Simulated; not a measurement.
# CdS (F-43m):Cd_S, thermodynamic levels from a 54-atom cell, part 2 of 2

Aim: at which Fermi levels does Cd_S in CdS (F-43m) change its charge? The model is a cell of 54 host atoms with 1 S taken out and 1 Cd put in.

Place-levels on r2SCAN runs: charge-transition levels and formation energies with image-charge correction and potential alignment at the atomic sites; PAW set soft_1.

So far: Starting point; Charge states; Placing the levels, r2SCAN.

### 3. Placing the levels, r2SCAN (continued)

Levels between the charges placed, in eV above the valence top:

```
        gap (eV)  (+2/+1)  (+1/0)  (0/−1)  (−1/−2)
r2SCAN      1.54     1.49    1.60    1.69     1.54
```

Corrections by state:

```
charge  moment (μB)  image terms and alignment (eV)  band filling (eV)  ε used  over the lowest of its charge, as the program ranks them, band filling apart (eV)
    +2          0.0                           0.929                  -   10.34                                                                              0.000
    +1          1.0                           0.293                  -   10.34                                                                              0.000
     0          2.0                           0.000             -0.225       -                                                                              0.000
    −1          1.0                           0.026             -0.573   10.34                                                                              0.000
    −2          0.0                           0.320             -1.774   10.34                                                                              0.000
     0          0.0                           0.000                  -       -                                                                              0.118
    −2          2.0                           0.376                  -   10.34                                                                              0.299
```

The charged structures listed were also run neutral, and place-levels reads from each pair, by the potential or the spins, how wide the charge is by which they differ; that can be the carrier of either run.

```
charge  rms radius (Å)  spread where it is widest against the cell (Å)  wide from (Å)  reading
    +2             3.8                                            2.21           1.76     wide
    +1             3.0                                            1.85           1.76     wide
    −1             3.4                                            2.23           1.76     wide
    −2             3.9                                            2.43           1.76     wide
```

The neutral runs of these pairs need not share the spin of the lowest neutral state, and very wide values only mean spread over the cell.

From the program's caveats on the states, each cut to its opening words:

- charge +2: it parts from the run at its places by a charge that spreads by about 2.2 Å along one vector (1.8 Å or more is wide), by its potential at epsilon 6.49, taken [...]
- charge +2: its alignment with the host at atomic sites is doubtful: the mean over the far sites moves by -0.1220 eV from their farther parts to their nearer, more than [...]
- charge +1 (1 μB): it parts from the run at its places by a charge that spreads by about 1.8 Å along one vector (1.8 Å or more is wide), by the spins about the atoms, where the [...]
- charge +1 (1 μB): its alignment with the host at atomic sites is doubtful: the mean over the far sites moves by -0.0553 eV from their farther parts to their nearer, more than [...]
- charge +1 (1 μB), 0 (2 μB), −1 (1 μB), −2 (2 μB): flagged: stability check not made
- charge 0 (2 μB): a band-filling correction moves a carrier to the host's band edge, which changes its energy by -0.225 eV
- charge −1 (1 μB), −2: how wide its charge is, is not read beside other atoms or cores, and a band state would take no correction
- charge −1 (1 μB): a band-filling correction moves a carrier to the host's band edge, which changes its energy by -0.573 eV
- charge −1 (1 μB): the host's ions (past the first shell or, of a walk that freed a part, those that it held) aren't shown at rest: they stand up to 0.390 Å off their sites, 1.20 [...]
- charge −1 (1 μB): its moments are held at its close (magnetization.spin_locking), by a field of 0.103 eV a Bohr magneton, and its energy and levels are of the state that this [...]
- charge −2: a band-filling correction moves a carrier to the host's band edge, which changes its energy by -1.775 eV
- charge −2: its alignment with the host at atomic sites is doubtful: the mean over the far sites moves by +0.0707 eV from their farther parts to their nearer, more than [...]
- charge −2: the host's ions (past the first shell or, of a walk that freed a part, those that it held) aren't shown at rest: they stand up to 0.407 Å off their sites, 0.61 [...]
- charge −2 (2 μB): it parts from the run at its places by a charge that spreads by about 2 Å along one vector (1.8 Å or more is wide), by its potential at epsilon 6.49, taken for [...]

The host's formation energy from the elements is -0.806 eV per atom; it sets how far the chemical potentials can move.

Limit set by the element alone; other compounds of these elements are not counted. Chemical potentials from the elements' reference states: Cd 0.00 eV, S -1.61 eV. Formation energy by charge state (Cd-rich; gap 1.54 eV):

```
charge  at valence top (eV)  at conduction bottom (eV)  correction included (eV)
    +2                -0.26                       2.81                      0.93
    +1                 1.23                       2.76                      0.29
     0                 2.83                       2.83                     -0.22
    −1                 4.52                       2.98                     -0.55
    −2                 6.06                       2.98                     -1.45
```

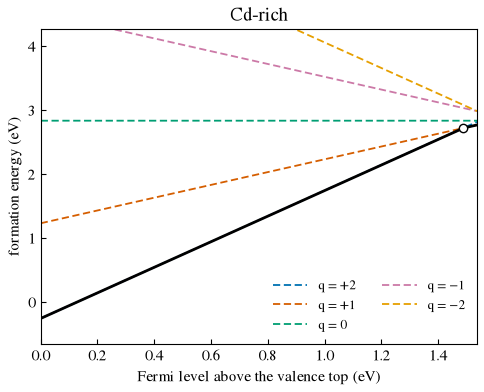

Formation energy against Fermi level; the thick line follows the lowest charge state and circles mark the transition levels.

Limit set by the element alone; other compounds of these elements are not counted. Chemical potentials from the elements' reference states: S 0.00 eV, Cd -1.61 eV. Formation energies (S-rich), with the Fermi level at the valence top and at the conduction bottom (gap 1.54 eV):

```
charge  at valence top (eV)  at conduction bottom (eV)  correction included (eV)
    +2                 2.96                       6.04                      0.93
    +1                 4.45                       5.99                      0.29
     0                 6.05                       6.05                     -0.22
    −1                 7.74                       6.20                     -0.55
    −2                 9.28                       6.20                     -1.45
```

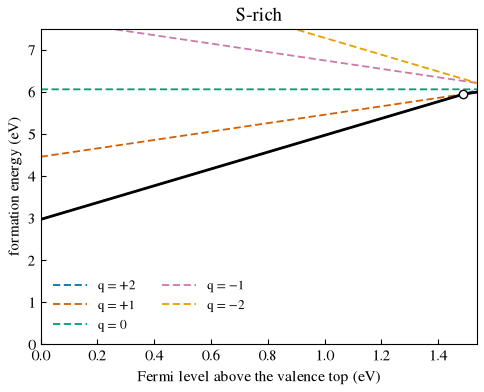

Formation energy against Fermi level; the thick line follows the lowest charge state and circles mark the transition levels.

### 4. Summary of results

```json
{
 "gap of the host": "1.54 eV (r2SCAN)",
 "level (plus 2/plus 1)": "1.49 eV above the valence top",
 "level (plus 1/0)": "1.60 eV above the valence top, past the conduction bottom (1.83 eV above the valence top without the band-filling term)",
 "level (0/minus 1)": "1.69 eV above the valence top, past the conduction bottom, not a change between lowest states (2.03 eV above the valence top without the band-filling term)",
 "level (minus 1/minus 2)": "1.54 eV above the valence top, at the conduction bottom, not a change between lowest states (2.74 eV above the valence top without the band-filling term)",
 "lowest of the charges placed, just above the valence top (0.02 eV)": "+2",
 "lowest of the charges placed, just below the conduction bottom (0.02 eV)": "+1",
 "lowest formation energy at mid-gap of the charges run, Cd-rich": "1.28 eV",
 "lowest formation energy at mid-gap of the charges run, S-rich": "4.50 eV",
 "standing of these levels": "doubtful, see below"
}
```

In words: Of the charges placed (−2, −1, 0, +1 and +2), the lowest changes at 1.49 eV (+2/+1) above the valence top, in a gap of 1.54 eV. A neutral run at a charged structure lies 0.08 eV below the neutral state placed. Unless it holds a band carrier, charge 0 isn't at its lowest here, and with that energy the steps would read (+1/0) 1.53 eV and (0/−1) 1.77 eV, which can change which charges are lowest. (+2/+1) lies nearer to a band edge than the share of the finite-size correction in it (0.64 eV), and that correction holds for a localised charge alone. (+2/+1) lies 0.05 eV from a band edge, less than the doubt on such levels. Charges above +2 were not placed, so these runs say nothing of levels that involve them. States placed: +2 at 0 μB; +1 at 1 μB; 0 at 2 μB and 0 μB; −1 at 1 μB; −2 at 0 μB and 2 μB. Other spin states or structures, where not listed, weren't placed. The program finds carriers beyond a band edge of the host and adds a band-filling term at charge −2 (-1.77 eV), −1 (-0.57 eV) and 0 (-0.22 eV); steps to such a charge show no bound level, and a defect level inside a band would be read the same way. Levels were also placed, and are left out here, under PBEsol at 2x2x2 shifted 0.5 0.5 0.5, since its corrections are too large to trust. The program doubts the alignment of potentials for at least one state, a sign that the cell is small. Limits: r2SCAN makes the gap too small and tends to spread out bound carriers; spin–orbit coupling, which can matter with heavy atoms, is left out; force components of up to 0.33 eV/Å remain in a run at the final settings.

Measured cost of this study's runs, whether or not they are used above, on shared hosts:

| run | level | formula | atoms | charge | k-mesh | cutoff | hardware | runs | wall time |
| --- | --- | --- | --- | --- | --- | --- | --- | --- | --- |
| cell relaxation | r2SCAN | CdS | 2 | 0 | 8×8×8 | 500 eV | 1 × NVIDIA GB200 (shared by up to 2 runs) with 32 threads of Arm Neoverse V2 | 1 | 1.5 s |
| SCF | r2SCAN | CdS | 2 | 0 | 8×8×8 | 500 eV | 1 × NVIDIA GB200 (shared by up to 2 runs) with 32 threads of Arm Neoverse V2 | 1 | 1.6 s |
| SCF | r2SCAN | CdS | 54 | 0 | 1×1×1 | 500 eV | 1 × NVIDIA GB200 (shared by up to 2 runs) with 32 threads of Arm Neoverse V2 | 1 | 1.7 s |
| relaxation of atoms | r2SCAN | Cd14S13 | 54 | -2 to +2 | 1×1×1 | 500 eV | 1 × NVIDIA GB200 (shared by up to 2 runs) with 32 threads of Arm Neoverse V2 | 3 | 6.2 to 20 s each |
| relaxation of atoms | r2SCAN, spin-polarised | Cd14S13 | 54 | -2 to +1 | 1×1×1 | 500 eV | 1 × NVIDIA GB200 (shared by up to 2 runs) with 32 threads of Arm Neoverse V2 | 4 | 9.5 to 28 s each |
| relaxation of atoms and bands | r2SCAN | CdS | 2 | 0 | 3×3×3 | 500 eV | 1 × NVIDIA GB200 (shared by up to 2 runs) with 32 threads of Arm Neoverse V2 | 1 | 1.8 s |
| SCF, from a saved state | r2SCAN | Cd14S13 | 54 | -2 to +2 | 2×2×2 | 500 eV | 1 × NVIDIA GB200 (shared by up to 2 runs) with 32 threads of Arm Neoverse V2 | 8 | 3 to 5 s each |
| SCF and fields at the nuclei, from a saved state | r2SCAN, spin-polarised | Cd14S13 | 54 | -2 to +1 | 2×2×2 | 500 eV | 1 × NVIDIA GB200 (shared by up to 2 runs) with 32 threads of Arm Neoverse V2 | 4 | 12 to 15 s each |
| SCF and bands | r2SCAN | CdS | 2 | 0 | 6×6×6 | 500 eV | 1 × NVIDIA GB200 (shared by up to 2 runs) with 32 threads of Arm Neoverse V2 | 1 | 1.8 s |
| place-levels (post-processing) | r2SCAN | Cd14S13 | 54 | 0 | – | – | 32 threads of Arm Neoverse V2 | 1 | 0.62 s |

Each time is that of one step. Some steps read the files of earlier runs, which need not all be listed here.

[Logs are printed without paths, hosts, clocks, repeated set-up lines and the standing remarks that a program may print on its own settings, such as how far it seeks lower states.]

[Hosts, paths, dates, database ids (printed as entryN), source tags and the programs' standing remarks are cut or masked in the printed files.]

[Where a table of states has a column of steps, it counts the stored structures, which are thinned; the runs took as many ionic steps or more.]

[A defect's name tells the site on which it was built; relaxed atoms can leave that site.]

[For some hosts the program warned that the k-mesh of the response run may be too coarse for force constants and the static dielectric constant; such warnings are not shown here.]
